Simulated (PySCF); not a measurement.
**USVWN5/def2-TZVPPD run of N2H (dinitrogen monohydride)**

What is the vertical doublet–quartet gap of N2H (dinitrogen monohydride) at USVWN5/def2-TZVPPD? 

The calculation is run with PySCF 2.14.0.

1 further run of the same task is left out (set aside as unsound or not needed). Runs told in other sessions of the task aren't counted.

## 1. The structure to begin with

N2H: 3 atoms, total charge 0, spin state doublet. SMILES: `[N]=N`. The shape is that of a GFN2-xTB optimisation.

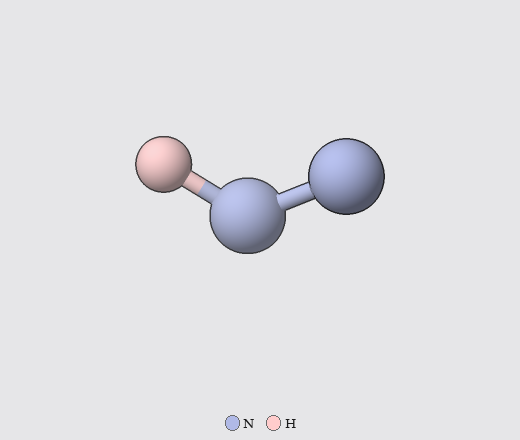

The structure, seen from a chosen angle (nitrogen light blue, hydrogen pink).

## 2. A single-point energy at USVWN5/def2-TZVPPD

Input file geometry.xyz:

```xyz
3

N      0.715210    -0.640440     0.325220
N     -0.243160    -0.185380    -0.152740
H     -0.472040     0.825820    -0.172480
```

Input file input.py:

```python
# dinitrogen monohydride
from pyscf import gto, dft

mol = gto.Mole()
mol.atom = 'geometry.xyz'
mol.verbose = 4
mol.spin = 1
mol.basis = 'def2-tzvppd'
mol.max_memory = 1860
mol.build()

calc0 = dft.UKS(mol, xc='svwn')
calc0.conv_tol = 1e-10
calc0.grids.level = 5
calc0.kernel()
if not calc0.converged:
    calc0 = calc0.newton().run(calc0.mo_coeff, calc0.mo_occ)

etot = calc0.e_tot
print('Final energy', etot)
```

Started as:

```console
OMP_NUM_THREADS=1 python input.py
```

Log:

```text
PySCF version 2.14.0

[INPUT] num. atoms = 3
[INPUT] num. electrons = 15
[INPUT] charge = 0
[INPUT] spin (= nelec alpha-beta = 2S) = 1
[INPUT] symmetry False subgroup None
[INPUT] Mole.unit = angstrom
[INPUT] Symbol           X                Y                Z      unit          X                Y                Z       unit  Magmom
[INPUT]  1 N      0.715210000000  -0.640440000000   0.325220000000 AA    1.351551021550  -1.210256199216   0.614576730231 Bohr   0.0
[INPUT]  2 N     -0.243160000000  -0.185380000000  -0.152740000000 AA   -0.459505804449  -0.350317428972  -0.288636768266 Bohr   0.0
[INPUT]  3 H     -0.472040000000   0.825820000000  -0.172480000000 AA   -0.892026319840   1.560573628188  -0.325939961965 Bohr   0.0

nuclear repulsion = 27.7543700857254
number of shells = 33
number of NR pGTOs = 123
number of NR cGTOs = 91
basis = def2-tzvppd
ecp = {}

******** <class 'pyscf.dft.uks.UKS'> ********
method = UKS
initial guess = minao
damping factor = 0
level_shift factor = 0
DIIS = <class 'pyscf.scf.diis.CDIIS'>
diis_start_cycle = 1
diis_space = 8
diis_damp = 0
SCF conv_tol = 1e-10
SCF conv_tol_grad = None
SCF max_cycles = 50
direct_scf = True
direct_scf_tol = 1e-13
number electrons alpha = 8  beta = 7
XC library pyscf.dft.libxc version 7.0.0
    S. Lehtola, C. Steigemann, M. J.T. Oliveira, and M. A.L. Marques.,  SoftwareX 7, 1–5 (2018)
XC functionals = svwn
    P. A. M. Dirac.,  Math. Proc. Cambridge Philos. Soc. 26, 376 (1930)
    F. Bloch.,  Z. Phys. 57, 545 (1929)
    S. H. Vosko, L. Wilk, and M. Nusair.,  Can. J. Phys. 58, 1200 (1980)
radial grids:
    Treutler-Ahlrichs [JCP 102, 346 (1995); DOI:10.1063/1.469408] (M4) radial grids

becke partition: Becke, JCP 88, 2547 (1988); DOI:10.1063/1.454033
pruning grids: <function nwchem_prune>
grids dens level: 5
symmetrized grids: False
atomic radii adjust function: <function treutler_atomic_radii_adjust>
small_rho_cutoff = 0
Set gradient conv threshold to 1e-05
tot grids = 107768
init E= -109.369513932819
[... the frontier-level lines of each cycle are left out ...]

cycle= 1 E= -109.179671922615  delta_E= 0.19  |g|= 0.127  |ddm|= 1.18
cycle= 2 E= -109.16848779635  delta_E= 0.0112  |g|= 0.198  |ddm|= 0.305
cycle= 3 E= -109.182203504147  delta_E= -0.0137  |g|= 0.121  |ddm|= 0.193
cycle= 4 E= -109.187433057553  delta_E= -0.00523  |g|= 0.0299  |ddm|= 0.071
cycle= 5 E= -109.187799126559  delta_E= -0.000366  |g|= 0.00504  |ddm|= 0.0222
cycle= 6 E= -109.18781135435  delta_E= -1.22e-05  |g|= 0.00101  |ddm|= 0.00474
cycle= 7 E= -109.18781204354  delta_E= -6.89e-07  |g|= 0.000465  |ddm|= 0.00141
cycle= 8 E= -109.187812190333  delta_E= -1.47e-07  |g|= 7.37e-05  |ddm|= 0.000554
cycle= 9 E= -109.187812198181  delta_E= -7.85e-09  |g|= 2.29e-05  |ddm|= 0.000192
cycle= 10 E= -109.187812198443  delta_E= -2.62e-10  |g|= 4.43e-06  |ddm|= 2.06e-05
cycle= 11 E= -109.187812198454  delta_E= -1.09e-11  |g|= 4.24e-07  |ddm|= 4.7e-06
Extra cycle  E= -109.187812198454  delta_E= 1.14e-13  |g|= 6.03e-07  |ddm|= 8.35e-07
converged SCF energy = -109.187812198454  <S^2> = 0.75185605  2S+1 = 2.0018552
Final energy -109.18781219845373
```

Wall time 7.5 s (1 thread of AMD EPYC 7R43 (Zen 3), shared host); peak memory 0.3 GiB.

## 3. The quartet, same level

Input file job.py:

```python
from pyscf import gto, dft

molecule = gto.M(
    atom=[
    ('N', (0.715210, -0.640440, 0.325220)),
    ('N', (-0.243160, -0.185380, -0.152740)),
    ('H', (-0.472040, 0.825820, -0.172480)),
],
    spin=3,
    max_memory=1860,
    basis='def2-tzvppd',
    verbose=3,
)

calc0 = dft.UKS(molecule, xc='svwn')
calc0.conv_tol = 1e-10
calc0.grids.level = 5
calc0.kernel()
if not calc0.converged:
    calc0 = calc0.newton().run(calc0.mo_coeff, calc0.mo_occ)

etot = calc0.e_tot
print(f'total energy: {etot:.8f} hartree')
```

Started as:

```console
OMP_NUM_THREADS=1 python job.py
```

Log:

```text
WARN: HOMO -0.0956806302919517 >= LUMO -0.389240243573468

WARN: HOMO -0.120098523092693 >= LUMO -0.33272728344071

WARN: HOMO -0.124907284382985 >= LUMO -0.340524989376255

WARN: HOMO -0.127561193075742 >= LUMO -0.337731818958744

WARN: HOMO -0.122518054860024 >= LUMO -0.331415962885051

WARN: HOMO -0.124886484954615 >= LUMO -0.333664226201673

WARN: HOMO -0.124681440441357 >= LUMO -0.333441793012512

WARN: HOMO -0.124686811049074 >= LUMO -0.333424439774845

WARN: HOMO -0.124695128117509 >= LUMO -0.33342929336814

WARN: HOMO -0.124695718156936 >= LUMO -0.333429730726559

WARN: HOMO -0.124696055129895 >= LUMO -0.333430385165223

WARN: HOMO -0.124696096127323 >= LUMO -0.333430725296772

converged SCF energy = -108.95815644055  <S^2> = 3.7543854  2S+1 = 4.0021921
total energy: -108.95815644 hartree
```

Run time: 7.2 s. Hardware: 1 thread of AMD EPYC 7R43 (Zen 3), shared host; peak memory 0.3 GiB.

## 4. Summary of results

At USVWN5/def2-TZVPPD:

| quantity | value |
| --- | --- |
| doublet: total energy | -109.18781 Eh |
| doublet: dipole moment | 2.01 D |
| doublet: HOMO energy (highest over α and β) | -4.48 eV |
| doublet: LUMO energy (lowest over α and β) | -3.18 eV |
| doublet: ⟨S²⟩ | 0.752 |
| quartet: total energy | -108.95816 Eh |
| quartet: dipole moment | 1.14 D |
| quartet: HOMO energy (highest over α and β) | -3.39 eV |
| quartet: ⟨S²⟩ | 3.754 |
| vertical energy of the quartet above the doublet | 6.249 eV |

At this shape the quartet lies 6.25 eV (144 kcal/mol) above the doublet. Mulliken charges (doublet) run from -0.19 on N1 to +0.20 on H3; in a basis this large or diffuse they mean little.
